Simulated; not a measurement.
# C₂H₆Cl₂O₂Si: one molecule under many settings

How do the results and run time of C₂H₆Cl₂O₂Si respond when the settings are drawn wide?

The runs use an electronic-structure code, Gaussian basis; the settings change from run to run.

**1. The molecule**

The structure was relaxed beforehand with PBE0-D4 in a triple-zeta def2 set.

SMILES `CO[Si](Cl)(Cl)OC`, 13 atoms, charge 0, spin multiplicity 1.

Atoms are counted from 1 here; the program's logs count them from 0.

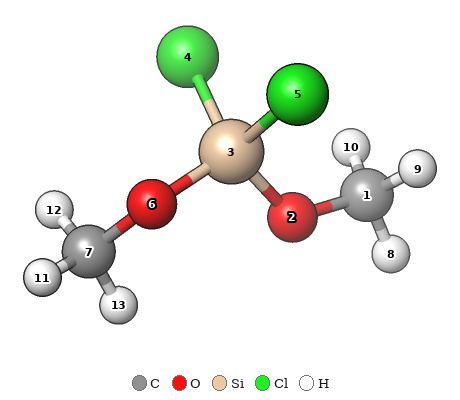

The geometry (carbon grey, oxygen red, silicon light orange, chlorine green, hydrogen white); atoms are numbered from 1 in the order of the file.

**2. PBEsol/aug-cc-pVDZ**

Options: charge +1, multiplicity 2, restricted open-shell orbitals, finite nuclei.

Input file in.yaml:

```yaml
crystal:
  periodic: [false, false, false]
  atoms:
    - {symbol: C, position_ang: [1.010202, -0.515426, -2.035920]}
    - {symbol: O, position_ang: [0.777511, -0.210710, -0.675153]}
    - {symbol: Si, position_ang: [-0.318813, 0.823450, -0.097719]}
    - {symbol: Cl, position_ang: [-2.167150, 0.284808, -0.791320]}
    - {symbol: Cl, position_ang: [0.063832, 2.720988, -0.703767]}
    - {symbol: O, position_ang: [-0.282113, 0.811083, 1.509299]}
    - {symbol: C, position_ang: [-0.528947, -0.319269, 2.326143]}
    - {symbol: H, position_ang: [1.779919, -1.285997, -2.077343]}
    - {symbol: H, position_ang: [1.361031, 0.367538, -2.577490]}
    - {symbol: H, position_ang: [0.101544, -0.891828, -2.514286]}
    - {symbol: H, position_ang: [-0.465140, 0.004588, 3.364708]}
    - {symbol: H, position_ang: [-1.527497, -0.725219, 2.140798]}
    - {symbol: H, position_ang: [0.215920, -1.098807, 2.146949]}
basis:
  gaussian: {orbitals: aug-cc-pVDZ, nuclear_model: gaussian}
total_charge: 1
magnetization: {spin_polarized: false, initial_magnetization: 1}
hamiltonian: {xc: {name: PBEsol}}
output: {forces: true}
```

Started as:

```console
> dft run in.yaml --threads 4 --pin off --events-out ev --progress --plain --max-ram 11315MiB
```

Output, shortened:

```text
Functional definition: PBEsol
  name "PBEsol"
  cite "Perdew et al., Phys. Rev. Lett. 100, 136406 (2008) doi:10.1103/PhysRevLett.100.136406"
  cite "Perdew, Burke & Ernzerhof, Phys. Rev. Lett. 77, 3865 (1996) doi:10.1103/PhysRevLett.77.3865"
  parent pbesol
[...]
2171 factors; their error is unknown
[...]
mean field -39088.12359142 eV, -1436.4620471029 hartree, gradient 8.8e-6 eV, S^2 0.750000; 22 other end points of the search recorded, 0 dependent functions left out
[...]
reference -39088.12367766 eV, -1436.4620502723 hartree; 41, 40 occupied and 186, 187 virtual orbitals, 2171 factors
Total energy: -39088.12367766 eV, -1436.4620502723 hartree
Atom 0 at     1.010202    -0.515426    -2.035920 Å, force     0.498362    -0.357005     0.460241 eV/Å
Atom 1 at     0.777511    -0.210710    -0.675153 Å, force     1.338525    -1.660594    -0.684965 eV/Å
Atom 2 at    -0.318813     0.823450    -0.097719 Å, force    -1.635066     1.799276    -1.373902 eV/Å
Atom 3 at    -2.167150     0.284808    -0.791320 Å, force    -0.314134    -0.130772     0.011381 eV/Å
Atom 4 at     0.063832     2.720988    -0.703767 Å, force     0.103604     0.242397    -0.173886 eV/Å
Atom 5 at    -0.282113     0.811083     1.509299 Å, force     0.078586    -0.222479     2.256279 eV/Å
Atom 6 at    -0.528947    -0.319269     2.326143 Å, force     0.326569     0.823649     0.287448 eV/Å
Atom 7 at     1.779919    -1.285997    -2.077343 Å, force     0.414435    -0.314786     0.041426 eV/Å
Atom 8 at     1.361031     0.367538    -2.577490 Å, force     0.101835     0.654608    -0.398385 eV/Å
Atom 9 at     0.101544    -0.891828    -2.514286 Å, force    -0.644583    -0.010623    -0.279324 eV/Å
Atom 10 at    -0.465140     0.004588     3.364708 Å, force    -0.002852     0.210994     0.478435 eV/Å
Atom 11 at    -1.527497    -0.725219     2.140798 Å, force    -0.676732    -0.387749    -0.301636 eV/Å
Atom 12 at     0.215920    -1.098807     2.146949 Å, force     0.411452    -0.646917    -0.323113 eV/Å
Dipole moment:     0.232895    -0.685792     0.014987 e Å
```

Wall time 40 s (4 threads of Arm Neoverse V2, shared host); peak memory 0.68 GiB.

Largest force 2.793 eV/Å.

**3. B3LYP/ANO-RCC-VTZP**

This run has atoms shaken by 0.03 Å, density fitting with def2-universal-jkfit, a grid of angular degree 11.

Input file in.yaml:

```yaml
crystal:
  periodic: [false, false, false]
  atoms:
    - {symbol: C, position_ang: [0.953037, -0.545514, -2.054078]}
    - {symbol: O, position_ang: [0.781514, -0.223884, -0.676060]}
    - {symbol: Si, position_ang: [-0.285448, 0.847377, -0.078081]}
    - {symbol: Cl, position_ang: [-2.110494, 0.288533, -0.843006]}
    - {symbol: Cl, position_ang: [0.081457, 2.712831, -0.688103]}
    - {symbol: O, position_ang: [-0.317619, 0.807554, 1.511969]}
    - {symbol: C, position_ang: [-0.579771, -0.399039, 2.367225]}
    - {symbol: H, position_ang: [1.789257, -1.279605, -2.073385]}
    - {symbol: H, position_ang: [1.367105, 0.361180, -2.551148]}
    - {symbol: H, position_ang: [0.068721, -0.906559, -2.536076]}
    - {symbol: H, position_ang: [-0.456050, 0.005284, 3.357451]}
    - {symbol: H, position_ang: [-1.526742, -0.740894, 2.126638]}
    - {symbol: H, position_ang: [0.215012, -1.097256, 2.171158]}
basis:
  gaussian: {orbitals: ANO-RCC-VTZP, fitting: {mean_field: def2-universal-jkfit}, final_grid: {core_spheres: 5, valence_spheres: 4, degree: 11}}
hamiltonian: {xc: {name: B3LYP}}
output: {forces: true}
```

Launched as before.

Output, shortened:

```text
Functional definition: B3LYP
  name "B3LYP"
  cite "Stephens, Devlin, Chabalowski & Frisch, J. Phys. Chem. 98, 11623 (1994) doi:10.1021/j100096a001"
  cite "Becke, Phys. Rev. A 38, 3098 (1988) doi:10.1103/PhysRevA.38.3098"
  cite "Lee, Yang & Parr, Phys. Rev. B 37, 785 (1988) doi:10.1103/PhysRevB.37.785"
  cite "Vosko, Wilk & Nusair, Can. J. Phys. 58, 1200 (1980) doi:10.1139/p80-159"
[...]
796 factors; integrals over basis functions are off by at most 5.1e-1 eV
[...]
mean field -39297.14093010 eV, -1444.1432926225 hartree, gradient 3.2e-5 eV, S^2 0.000000; 0 other end points of the search recorded, 0 dependent functions left out
[...]
reference -39297.14132087 eV, -1444.1433069831 hartree; 41, 41 occupied and 265, 265 virtual orbitals, 796 factors
Total energy: -39297.14132087 eV, -1444.1433069831 hartree
Relativity: scalar
[...]
Atom 3 at    -2.110494     0.288533    -0.843006 Å, force    -0.420814    -0.037297    -0.151008 eV/Å
Atom 4 at     0.081457     2.712831    -0.688103 Å, force     0.305378     0.941049    -0.254574 eV/Å
Atom 5 at    -0.317619     0.807554     1.511969 Å, force    -0.109680    -0.836963     1.463173 eV/Å
Atom 6 at    -0.579771    -0.399039     2.367225 Å, force     2.341751     2.255482    -0.787281 eV/Å
Atom 7 at     1.789257    -1.279605    -2.073385 Å, force    -0.788483     0.225731    -0.255257 eV/Å
Atom 8 at     1.367105     0.361180    -2.551148 Å, force    -0.525831    -0.558771    -0.102989 eV/Å
Atom 9 at     0.068721    -0.906559    -2.536076 Å, force    -0.556887    -0.233854    -0.109476 eV/Å
Atom 10 at    -0.456050     0.005284     3.357451 Å, force    -0.366111    -0.192031     0.478408 eV/Å
Atom 11 at    -1.526742    -0.740894     2.126638 Å, force    -1.779164    -0.760877    -0.111130 eV/Å
Atom 12 at     0.215012    -1.097256     2.171158 Å, force     0.036590    -0.382869    -0.148260 eV/Å
Dipole moment:     0.152766    -0.405779     0.094387 e Å
```

Run time: 7 s. Hardware: 4 threads of Arm Neoverse V2, shared host; peak memory 0.94 GiB.

Largest force 3.345 eV/Å, dipole 2.13 D.

**4. RPBE/def2-mTZVP**

Set apart from the defaults: high accuracy.

Input file in.yaml:

```yaml
crystal:
  periodic: [false, false, false]
  atoms:
    - {symbol: C, position_ang: [1.010202, -0.515426, -2.035920]}
    - {symbol: O, position_ang: [0.777511, -0.210710, -0.675153]}
    - {symbol: Si, position_ang: [-0.318813, 0.823450, -0.097719]}
    - {symbol: Cl, position_ang: [-2.167150, 0.284808, -0.791320]}
    - {symbol: Cl, position_ang: [0.063832, 2.720988, -0.703767]}
    - {symbol: O, position_ang: [-0.282113, 0.811083, 1.509299]}
    - {symbol: C, position_ang: [-0.528947, -0.319269, 2.326143]}
    - {symbol: H, position_ang: [1.779919, -1.285997, -2.077343]}
    - {symbol: H, position_ang: [1.361031, 0.367538, -2.577490]}
    - {symbol: H, position_ang: [0.101544, -0.891828, -2.514286]}
    - {symbol: H, position_ang: [-0.465140, 0.004588, 3.364708]}
    - {symbol: H, position_ang: [-1.527497, -0.725219, 2.140798]}
    - {symbol: H, position_ang: [0.215920, -1.098807, 2.146949]}
basis:
  gaussian: {orbitals: def2-mTZVP}
hamiltonian: {xc: {name: RPBE}}
accuracy: high
output: {forces: true}
```

Launched as before.

Output, shortened:

```text
Functional definition: RPBE
  name "RPBE"
  cite "Hammer, Hansen & Nørskov, Phys. Rev. B 59, 7413 (1999) doi:10.1103/PhysRevB.59.7413"
  cite "Perdew, Burke & Ernzerhof, Phys. Rev. Lett. 77, 3865 (1996) doi:10.1103/PhysRevLett.77.3865"
[...]
3413 factors; integrals over basis functions are off by at most 2.3e-8 eV
[...]
mean field -39192.67522729 eV, -1440.3042488536 hartree, gradient 2.5e-8 eV, S^2 0.000000; 0 other end points of the search recorded, 0 dependent functions left out
[...]
reference -39192.67523164 eV, -1440.3042490133 hartree; 41, 41 occupied and 129, 129 virtual orbitals, 3413 factors
Total energy: -39192.67523164 eV, -1440.3042490133 hartree
Atom 0 at     1.010202    -0.515426    -2.035920 Å, force     0.077341    -0.101427    -0.473305 eV/Å
Atom 1 at     0.777511    -0.210710    -0.675153 Å, force     0.648058    -0.542061     0.412785 eV/Å
[...]
Atom 3 at    -2.167150     0.284808    -0.791320 Å, force    -0.787866    -0.204469    -0.284157 eV/Å
Atom 4 at     0.063832     2.720988    -0.703767 Å, force     0.170938     0.814512    -0.219744 eV/Å
Atom 5 at    -0.282113     0.811083     1.509299 Å, force     0.184830     0.693142     0.658000 eV/Å
Atom 6 at    -0.528947    -0.319269     2.326143 Å, force    -0.089101    -0.388861     0.271321 eV/Å
Atom 7 at     1.779919    -1.285997    -2.077343 Å, force     0.220347    -0.219991    -0.047323 eV/Å
Atom 8 at     1.361031     0.367538    -2.577490 Å, force     0.116955     0.204977    -0.205099 eV/Å
Atom 9 at     0.101544    -0.891828    -2.514286 Å, force    -0.203871    -0.127560    -0.188708 eV/Å
Atom 10 at    -0.465140     0.004588     3.364708 Å, force     0.013738     0.062130     0.307216 eV/Å
Atom 11 at    -1.527497    -0.725219     2.140798 Å, force    -0.265002    -0.151971     0.010381 eV/Å
Atom 12 at     0.215920    -1.098807     2.146949 Å, force     0.191728    -0.251688    -0.000244 eV/Å
Dipole moment:     0.149787    -0.405072     0.000388 e Å
```

Run time: 8 s. Hardware: 4 threads of Arm Neoverse V2, shared host; peak memory 0.74 GiB.

Largest force 0.973 eV/Å, dipole 2.07 D.

**5. SPW92/def2-TZVPP**

Options: unrestricted orbitals, atoms shaken by 0.03 Å.

Input file in.yaml:

```yaml
crystal:
  periodic: [false, false, false]
  atoms:
    - {symbol: C, position_ang: [1.068883, -0.505861, -2.017316]}
    - {symbol: O, position_ang: [0.777222, -0.255127, -0.688571]}
    - {symbol: Si, position_ang: [-0.303445, 0.897558, -0.147748]}
    - {symbol: Cl, position_ang: [-2.186940, 0.305218, -0.787900]}
    - {symbol: Cl, position_ang: [0.093871, 2.733196, -0.694830]}
    - {symbol: O, position_ang: [-0.286756, 0.821123, 1.497355]}
    - {symbol: C, position_ang: [-0.565571, -0.310390, 2.310961]}
    - {symbol: H, position_ang: [1.797319, -1.281455, -2.070101]}
    - {symbol: H, position_ang: [1.335169, 0.334160, -2.584512]}
    - {symbol: H, position_ang: [0.090257, -0.823338, -2.526184]}
    - {symbol: H, position_ang: [-0.490987, -0.015211, 3.370556]}
    - {symbol: H, position_ang: [-1.552737, -0.710709, 2.167048]}
    - {symbol: H, position_ang: [0.214108, -1.088929, 2.148942]}
basis:
  gaussian: {orbitals: def2-TZVPP}
magnetization: {spin_polarized: true, initial_magnetization: 0}
hamiltonian: {xc: {name: SPW92}}
```

The command is unchanged.

Output:

```text
Functional definition: SPW92
  name "SPW92"
  cite "Dirac, Proc. Camb. Phil. Soc. 26, 376 (1930) doi:10.1017/S0305004100016108"
  cite "Slater, Phys. Rev. 81, 385 (1951) doi:10.1103/PhysRev.81.385"
  cite "Perdew & Wang, Phys. Rev. B 45, 13244 (1992) doi:10.1103/PhysRevB.45.13244"
  exchange = slater_x
  correlation = pw_c
1892 factors; their error is unknown
mean field evaluation 1: about -39019.8515 eV, gradient 6.3e1 eV
mean field evaluation 2: about -38953.7370 eV, gradient 1.4e2 eV
mean field evaluation 4: about -39035.3202 eV, gradient 1.0e1 eV
mean field evaluation 8: about -39035.6619 eV, gradient 1.1e-1 eV
mean field evaluation 16: about -39035.6078 eV, gradient 5.7e-3 eV
mean field -39035.60780307 eV, -1434.5321274777 hartree, gradient 2.6e-5 eV, S^2 0.000000; 0 other end points of the search recorded, 0 dependent functions left out
reference -39035.60784995 eV, -1434.5321292002 hartree; 41, 41 occupied and 293, 293 virtual orbitals, 1892 factors
Total energy: -39035.60784995 eV, -1434.5321292002 hartree
```

It took 3.1 s on 4 threads of Arm Neoverse V2, shared host; peak memory 0.69 GiB.

⟨S²⟩ 0.000.

(Continued in part 2 of 2.)
